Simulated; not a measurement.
Run report: Hf7VS24 (charge +1), geometry relaxation (part 1 of 3)

The run: geometry relaxation of Hf7VS24 (defect cell, 32 atoms in the cell, total charge +1). Method and program: DFT PBEsol, scalar-relativistic, plane waves, PAW, spin-polarised.

The structure derives from a Materials Project entry. It belongs to a series of runs on one base structure; here: V on a Hf site (e), charge +1, atoms relaxed at the host's cell, started again with a moment of 2 μB. Figures and captions count atoms from 1; the log counts them from 0 in places.

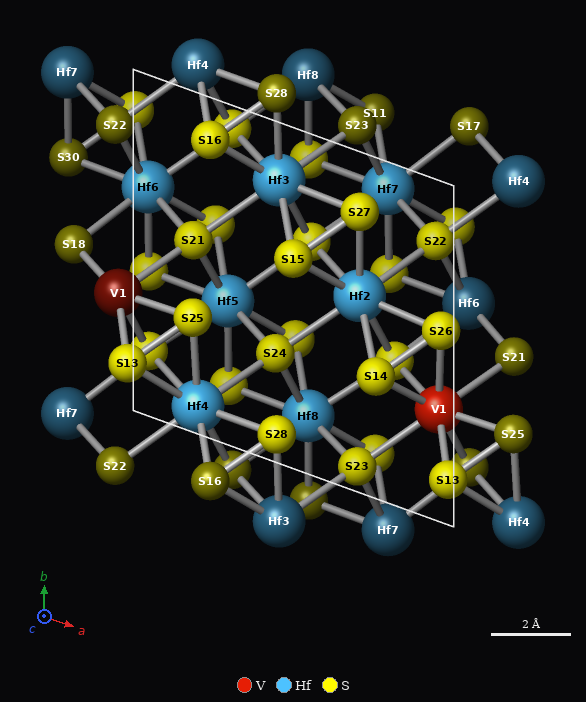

*The structure as given in the input (ball-and-stick view of the cell of the calculation, along the c axis; neighbours outside the cell are drawn fainter; atoms are numbered from 1 in the order of the input). An atom can appear more than once, as a periodic image.*

## The input
```yaml
crystal:
  lattice:
    - [5.0389386892, -7.1360084117, 0.0177601485]
    - [5.0389386892, 7.1360084117, 0.0177601485]
    - [-1.1521078819, 0.0, 9.0059162221]
  atoms:
    - { symbol: V, position: [0.9531951724, 0.3289134874, 0.6422150771], spin: 2.0 }
    - { symbol: Hf, position: [0.7063477759, 0.5776778771, 0.6508239768] }
    - { symbol: Hf, position: [0.4551592243, 0.8309513602, 0.6613463648] }
    - { symbol: Hf, position: [0.2018969998, 0.0821439628, 0.6508195817] }
    - { symbol: Hf, position: [0.2953269652, 0.4219350873, 0.3484017537] }
    - { symbol: Hf, position: [0.0461392669, 0.6710940179, 0.3484089024] }
    - { symbol: Hf, position: [0.7948821858, 0.9215329339, 0.3485065922] }
    - { symbol: Hf, position: [0.5457628498, 0.1706627581, 0.3484996284] }
    - { symbol: S, position: [0.2571468293, 0.6329329898, 0.1803324151] }
    - { symbol: S, position: [0.0052297269, 0.8816745973, 0.1790829348] }
    - { symbol: S, position: [0.7545975008, 0.130348921, 0.1762082649] }
    - { symbol: S, position: [0.5059151992, 0.381026835, 0.1790925322] }
    - { symbol: S, position: [0.9823522752, 0.1326972448, 0.8067772232] }
    - { symbol: S, position: [0.7571254972, 0.3581892328, 0.8068735846] }
    - { symbol: S, position: [0.4995591688, 0.6160854903, 0.8269068471] }
    - { symbol: S, position: [0.2404450149, 0.8754200348, 0.8269880935] }
    - { symbol: S, position: [0.0483960214, 0.1910283893, 0.4500061445] }
    - { symbol: S, position: [0.8151760306, 0.4242350338, 0.4500484628] }
    - { symbol: S, position: [0.5555466857, 0.6841305491, 0.4512683415] }
    - { symbol: S, position: [0.3083053916, 0.9313487187, 0.4512665937] }
    - { symbol: S, position: [0.1879889994, 0.5637414783, 0.5558684604] }
    - { symbol: S, position: [0.9433983849, 0.8190743948, 0.5537984433] }
    - { symbol: S, position: [0.6989506514, 0.0747151762, 0.5560209223] }
    - { symbol: S, position: [0.4432868044, 0.3191514657, 0.5537997461] }
    - { symbol: S, position: [0.1857081175, 0.3358623951, 0.8075234028] }
    - { symbol: S, position: [0.9601363474, 0.5616329729, 0.807395265] }
    - { symbol: S, position: [0.7067086325, 0.8234721741, 0.827255803] }
    - { symbol: S, position: [0.4477224055, 0.0826413052, 0.8271579486] }
    - { symbol: S, position: [0.0491897959, 0.4249636425, 0.1736793707] }
    - { symbol: S, position: [0.7982545764, 0.6733759847, 0.1786388838] }
    - { symbol: S, position: [0.5476212291, 0.923404617, 0.1786786929] }
    - { symbol: S, position: [0.2976283021, 0.1740415443, 0.178641834] }
  host:
    lattice:
      - [5.0389386892, 0.0, 0.0177601485]
      - [0.0, 3.5680042058, 0.0]
      - [-1.1521078819, 0.0, 9.0059162221]
    atoms:
      - { symbol: Hf, position: [0.2838760505, 0.75, 0.652632909] }
      - { symbol: Hf, position: [0.7161239495, 0.25, 0.347367091] }
      - { symbol: S, position: [0.8856724312, 0.75, 0.1765573061] }
      - { symbol: S, position: [0.1143275688, 0.25, 0.8234426939] }
      - { symbol: S, position: [0.2381557473, 0.25, 0.4466707252] }
      - { symbol: S, position: [0.7618442527, 0.75, 0.5533292748] }
      - { symbol: S, position: [0.5294644247, 0.25, 0.823746507] }
      - { symbol: S, position: [0.4705355753, 0.75, 0.176253493] }
total_charge: 1
basis:
  ecutwfc: 420
  xc_grid: 2
kpoints:
  mp_grid: { grid: [2, 2, 2], shift: [0.5, 0.5, 0.5] }
hamiltonian:
  xc: pbesol
scf:
  occupations: { method: gaussian, width: 0.01 }
output:
  forces: true
  stress: false
  eigenvalues: true
  populations: true
  charged_corrections:
    defect_position: [0.95443803, 0.32943803, 0.65263291]
    epsilon: [[10.6802, 0.0, 0.0204], [0.0, 15.9023, 0.0], [0.0204, 0.0, 5.9803]]
  write_density: true
  write_potential: true
  elf: true
  volumetric_format: npy
magnetization:
  spin_polarized: true
relax:
  adjacent_minimum: "off"
  f_tol: 0.025
  max_steps: 45
```

Hardware: 4 threads of Arm Neoverse V2, 24 GiB of memory available, shared host.

Command:
```bash
dft run input.yaml --threads 4 --pin off --max-ram 10240MiB --backend cpu --events-out ev --progress --plain --runs-dir out
```

## Log
```
Engine: dft, aarch64-unknown-linux-gnu
Pseudopotentials: kind: paw
Pseudopotential: V, paw, valence charge 13, recommended cutoff 420 eV (normal), V.paw
Pseudopotential: Hf, paw, valence charge 26, recommended cutoff 420 eV (normal), Hf.paw
Pseudopotential: S, paw, valence charge 6, recommended cutoff 420 eV (normal), S.paw
Functional definition: PBEsol
  exchange = pbesol_x
  correlation = pbesol_c
Crystal: 32 atoms, lattice volume = 647.960 Å³
Basis set: ecut = 420 eV, 12681 PW (Γ), exchange–correlation on 120×120×128 points (8 copies of the dense FFT grid, shifted against one another)
Bands: 204, of which v1, the nominal top of the filled ones, is band 169 counted from 1 (168 counted from 0)
Symmetry: 1 space group operations
Space group: P1 (ITA 1), of the structure as read, at distance tolerance 8.7e-5 Å
Magnetic group: BNS 1.1 (UNI 1), of the structure as read, at distance tolerance 8.7e-5 Å
k-points: 4 of 8 (time reversal used)
Non-local potential: V, projectors of the file, l = 0: 3, l = 1: 2, l = 2: 3, l = 3: 1
Non-local potential: Hf, projectors of the file, l = 0: 3, l = 1: 2, l = 2: 2, l = 3: 3
Non-local potential: S, projectors of the file, l = 0: 2, l = 1: 2, l = 2: 2
PAW form: soft (Blöchl's): semilocal exchange-correlation on the pseudo side does not see the compensation charge
PAW frozen core: V, regenerated for the run's functional, and the local potential with it (the file was generated under x = pbe(κ = 0.804, μ = 0.2195149727645171), c = pbe(β = 0.06672455060314922))
PAW frozen core: Hf, regenerated for the run's functional, and the local potential with it (the file was generated under x = pbe(κ = 0.804, μ = 0.2195149727645171), c = pbe(β = 0.06672455060314922))
PAW frozen core: S, regenerated for the run's functional, and the local potential with it (the file was generated under x = pbe(κ = 0.804, μ = 0.2195149727645171), c = pbe(β = 0.06672455060314922))
PAW one-centre angular grid: V, 590 points (default); XC on 64 Gauss nodes
PAW one-centre angular grid: Hf, 590 points (default); XC on 64 Gauss nodes
PAW one-centre angular grid: S, 110 points (default); XC on 64 Gauss nodes
Initial density: superposition of atomic densities (chi_scale 0.1, normalization cell, long waves kept (reshape's long-wave potential 0.48 eV rms))
Starting moments: Σ|m| = 2 μB on 1 of 32 sites
Initial wavefunctions: pseudopotential atomic-orbital guess
Functional: x = pbesol(κ = 0.804, μ = 0.12345679012345678), c = pbesol(β = 0.046)
SCF iter   1: F=—  HF=-133380.928047 eV  |F-HF|=—  |Δ(HF+E_count)|=         —  Δρ=3.91e-2 (↑3.91e-2 ↓3.53e-2)  dr2=1.91e2  dr2_m=5.68e-1  M=1.003 μB ∫|m|=1.834 μB  β_m=0.30  ethr=3.10e-3  ⟨swp⟩=6.0  Hψ=6011  notcnv=0  defer=27
Mixer restart at iter 1: flushing history
preconditioner: auto → Resta (q_TF=auto, 2.448 Å⁻¹)  ε∞=5.5  [insulator: Δε(μ)=0.036 eV  Ē_g=11.445 eV  σ=0.010 eV  W_gap=0.99  n_scr=158 (ndim 8)  ℏωp=24.1 eV  f_vac=0.035  D(μ)=2.19/eV (n_scr^D=6)  ε∞_Penn≈5.5]
spin=Collinear: Resta preconditioning applied to the charge; magnetization (m = ρ↑ − ρ↓) channel mixes plain (no charge-response kernel on spin).
SCF iter   2: F=—  HF=-133360.083780 eV  |F-HF|=—  |Δ(HF+E_count)|=    2.08e1  Δρ=1.99e-2 (↑1.99e-2 ↓1.78e-2)  dr2=2.49e1  dr2_m=3.90e-1  M=0.000 μB ∫|m|=1.941 μB  β_m=0.37  ethr=3.10e-3  ⟨swp⟩=4.0  Hψ=3810  notcnv=0  defer=229
SCF iter   3: F=—  HF=-133356.163249 eV  |F-HF|=—  |Δ(HF+E_count)|=    3.92e0  Δρ=1.10e-2 (↑9.85e-3 ↓1.10e-2)  dr2=4.18e0  dr2_m=1.37e-1  M=0.000 μB ∫|m|=1.767 μB  β_m=0.50  ethr=3.10e-3  ⟨swp⟩=3.1  Hψ=2332  notcnv=0  defer=218
SCF iter   4: F=—  HF=-133355.690826 eV  |F-HF|=—  |Δ(HF+E_count)|=   4.72e-1  Δρ=4.87e-3 (↑4.87e-3 ↓4.59e-3)  dr2=3.87e-1  dr2_m=5.74e-2  M=0.000 μB ∫|m|=1.373 μB  β_m=0.53  ethr=1.24e-3  ⟨swp⟩=3.5  Hψ=2279  notcnv=0  defer=218
SCF iter   5: F=—  HF=-133355.683127 eV  |F-HF|=—  |Δ(HF+E_count)|=   7.70e-3  Δρ=2.79e-3 (↑2.79e-3 ↓2.38e-3)  dr2=8.72e-2  dr2_m=2.84e-2  M=0.000 μB ∫|m|=1.070 μB  β_m=0.76  ethr=1.15e-4  ⟨swp⟩=2.5  Hψ=2922  notcnv=0  defer=228
SCF iter   6: F=—  HF=-133355.775888 eV  |F-HF|=—  |Δ(HF+E_count)|=         —  Δρ=3.44e-3 (↑3.44e-3 ↓3.09e-3)  dr2=1.56e-2  dr2_m=6.21e-2  M=0.000 μB ∫|m|=0.351 μB  β_m=0.76  ethr=2.58e-5  ⟨swp⟩=3.1  Hψ=3057  notcnv=0  defer=228
SCF iter   7: F=—  HF=-133355.774203 eV  |F-HF|=—  |Δ(HF+E_count)|=   1.69e-3  Δρ=1.20e-3 (↑1.20e-3 ↓8.98e-4)  dr2=1.50e-2  dr2_m=4.96e-3  M=0.000 μB ∫|m|=0.140 μB  β_m=0.88  ethr=4.62e-6  ⟨swp⟩=3.1  Hψ=3077  notcnv=0  defer=228
SCF iter   8: F=—  HF=-133355.771465 eV  |F-HF|=—  |Δ(HF+E_count)|=   2.74e-3  Δρ=5.56e-4 (↑1.86e-4 ↓5.56e-4)  dr2=2.18e-3  dr2_m=7.18e-4  M=0.000 μB ∫|m|=0.047 μB  β_m=0.92  ethr=4.45e-6  ⟨swp⟩=2.8  Hψ=2816  notcnv=0  defer=228
SCF iter   9: F=—  HF=-133355.772053 eV  |F-HF|=—  |Δ(HF+E_count)|=   5.87e-4  Δρ=1.18e-4 (↑9.24e-5 ↓1.18e-4)  dr2=2.89e-4  dr2_m=2.27e-5  M=0.000 μB ∫|m|=0.012 μB  β_m=0.87  ethr=6.44e-7  ⟨swp⟩=2.6  Hψ=3053  notcnv=0  defer=228
SCF iter  10: F=—  HF=-133355.771993 eV  |F-HF|=—  |Δ(HF+E_count)|=   5.94e-5  Δρ=6.27e-5 (↑5.89e-5 ↓6.27e-5)  dr2=1.38e-4  dr2_m=1.27e-6  M=0.000 μB ∫|m|=0.003 μB  β_m=0.73  ethr=8.56e-8  ⟨swp⟩=3.0  Hψ=3034  notcnv=0  defer=228
SCF iter  11: F=—  HF=-133355.771934 eV  |F-HF|=—  |Δ(HF+E_count)|=   5.91e-5  Δρ=2.55e-5 (↑2.55e-5 ↓1.74e-5)  dr2=1.10e-5  dr2_m=6.16e-7  M=0.000 μB ∫|m|=0.002 μB  β_m=0.76  ethr=4.09e-8  ⟨swp⟩=2.0  Hψ=2984  notcnv=0  defer=228
SCF iter  12: F=—  HF=-133355.771939 eV  |F-HF|=—  |Δ(HF+E_count)|=   5.16e-6  Δρ=1.05e-5 (↑1.05e-5 ↓8.73e-6)  dr2=3.64e-6  dr2_m=3.47e-8  M=0.000 μB ∫|m|=0.001 μB  β_m=0.88  ethr=3.27e-9  ⟨swp⟩=2.0  Hψ=2976  notcnv=0  defer=228
SCF iter  13: F=—  HF=-133355.771941 eV  |F-HF|=—  |Δ(HF+E_count)|=   1.51e-6  Δρ=1.04e-5 (↑7.24e-6 ↓1.04e-5)  dr2=2.88e-6  dr2_m=1.71e-8  M=0.000 μB ∫|m|=0.000 μB  β_m=0.73  ethr=1.08e-9  ⟨swp⟩=2.2  Hψ=2986  notcnv=0  defer=228
SCF iter  14: F=-133355.771937 eV  HF=-133355.771941 eV  |F-HF|=4.05e-6  |Δ(HF+E_count)|=   5.56e-7  Δρ=9.71e-6 (↑9.22e-6 ↓9.71e-6)  dr2=4.42e-6  dr2_m=5.37e-10  M=0.000 μB ∫|m|=0.000 μB  ethr=8.53e-10  ⟨swp⟩=15.4  Hψ=14287  notcnv=0
WARN: the starting moments were not kept: the SCF closed with an absolute magnetisation of 6.9e-5 μB, where they sum to 2 μB in size (1 site). That is at most 0.1 of that sum. Measured as dr2_m measures the in/out step, that magnetisation stands 6.7e-10 eV from none, at or under the dr2_threshold of 1.6e-5 eV: it is no larger than a step whose dr2_m would equal this threshold. The system may hold no moment; this SCF shows only that its start led to no more than that. To try another start: raise the starting moments (crystal.atoms[].spin, magnetization.per_species, magnetization.initial_magnetization, or on a non-collinear deck that types none of these the spinor_matrix: blocks that start its atoms; where the total moment is fixed, keep their sum and leave initial_magnetization as it is; typed ones take the place of any that the run laid by itself, positive ones on a crystal's lanthanoids without a Hubbard term where scf.initial_density.shell_occupations: [] is typed) or, if the notice of its spin-set hold's release reads "site moments contracting" or "site moments show no strong build", lengthen the hold (scf.mixing.spin_hold: { on: { confirm: 4 } }). Each may lead to a state that holds a moment. A second SCF, from the converged charge density, with the starting moments and any scf.initial_density.shell_occupations laid on it anew, would have followed, and was not run: the deck does not ask for one (magnetization.retry_lost_moments is false, the default). To let it run, set magnetization.retry_lost_moments: true and run the deck again, where that key's refused combinations let it; where memory then withholds it, that run's warning says so.
SCF 1 converged in 14 iterations: F = -133355.771937 eV  dr2 = 4.42e-6
  greatest PAW one-centre occupation: 1.000 electrons in one spin orbital (limit 2), on the V atom at site 0 (counted from 0), in its partial waves of l = 0
relax step   1: F+E_penalty+E_count = -133355.77193732 eV  Δ(F+E_penalty+E_count) = +0.000e0 eV  max|allowed force component| = 6.321e-3 eV/Å  Δτ_max = 0.0000 Å  (14 SCF iters, dr2 threshold 1.56e-5 eV, accepted)
Initial density: handed on by an earlier stage of this run
Starting moments: Σ|m| = 2 μB on 1 of 32 sites; this step starts from the density that it was given
Initial wavefunctions: those handed on with the density
iter 1 solved again at ethr=3.45e-11 eV; its pass at ethr=3.10e-3 eV (dr2=1.17e-7 eV) is discarded
SCF iter   1: F=—  HF=-133355.771941 eV  |F-HF|=—  |Δ(HF+E_count)|=         —  Δρ=1.81e-6 (↑1.35e-6 ↓1.81e-6)  dr2=1.17e-7  dr2_m=7.98e-10  M=0.000 μB ∫|m|=0.000 μB  β_m=0.65  ethr=3.45e-11  ⟨swp⟩=1.0  Hψ=3824  notcnv=0
preconditioner: auto → Resta (q_TF=auto, 2.448 Å⁻¹)  ε∞=5.9  [insulator: Δε(μ)=0.486 eV  Ē_g=10.928 eV  σ=0.010 eV  W_gap=1.00  n_scr=158 (ndim 8)  ℏωp=24.1 eV  f_vac=0.062  D(μ)=0.00/eV (n_scr^D=0)  ε∞_Penn≈5.9]
spin=Collinear: Resta preconditioning applied to the charge; magnetization (m = ρ↑ − ρ↓) channel mixes plain (no charge-response kernel on spin).
SCF iter   2: F=—  HF=-133355.771941 eV  |F-HF|=—  |Δ(HF+E_count)|=   7.48e-8  Δρ=9.83e-7 (↑7.52e-7 ↓9.83e-7)  dr2=3.79e-8  dr2_m=2.96e-10  M=0.000 μB ∫|m|=0.000 μB  β_m=0.62  ethr=3.45e-11  ⟨swp⟩=2.0  Hψ=2952  notcnv=0
SCF iter   3: F=—  HF=-133355.771941 eV  |F-HF|=—  |Δ(HF+E_count)|=   3.02e-8  Δρ=6.39e-7 (↑4.95e-7 ↓6.39e-7)  dr2=1.92e-8  dr2_m=1.17e-10  M=0.000 μB ∫|m|=0.000 μB  β_m=0.81  ethr=1.12e-11  ⟨swp⟩=2.0  Hψ=2920  notcnv=0
SCF iter   4: F=-133355.771941 eV  HF=-133355.771941 eV  |F-HF|=1.89e-8  |Δ(HF+E_count)|=   1.92e-8  Δρ=6.68e-7 (↑6.68e-7 ↓6.40e-7)  dr2=1.65e-8  dr2_m=1.70e-12  M=0.000 μB ∫|m|=0.000 μB  ethr=5.67e-12  ⟨swp⟩=5.8  Hψ=9941  notcnv=0
the starting moments were not kept: the SCF closed with an absolute magnetisation of 5.5e-6 μB, where they sum to 2 μB in size (1 site). That is at most 0.1 of that sum. Measured as dr2_m measures the in/out step, that magnetisation stands 4.5e-12 eV from none, at or under the dr2_threshold of 1.0e-7 eV: it is no larger than a step whose dr2_m would equal this threshold.
SCF 2 converged in 4 iterations: F = -133355.771941 eV  dr2 = 1.65e-8
relax step   2: F+E_penalty+E_count = -133355.77194116 eV  Δ(F+E_penalty+E_count) = -3.839e-6 eV  max|allowed force component| = 6.311e-3 eV/Å  Δτ_max = 0.0000 Å  (4 SCF iters, accepted)
```

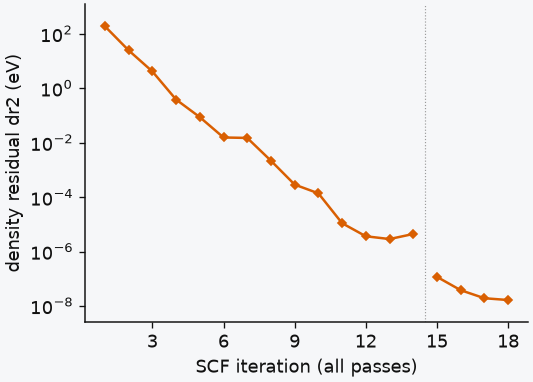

*Convergence of the self-consistent field: density residual dr2 against the SCF iteration. The dotted lines part the SCF passes of the relaxation: geometry steps, rejected trials and re-solves on a re-selected basis.*

The passes take 14 and 4 iterations.

```
SCF converged after 4 iterations
Magnetization: 0.0000 μB (169.0000 up, 169.0000 down)
Absolute magnetization: 0.0000 μB (∫|ρ↑−ρ↓|, with the PAW one-centre terms)
Spin contamination: 0.0000 ħ² per cell (⟨S²⟩ above its minimum at these occupations)
```

Time and hardware: the PBEsol relaxation behind this (32 atoms in its input) took 2.2 min (wall time) on 4 threads of Arm Neoverse V2. The machine was shared, and the program was a development build.
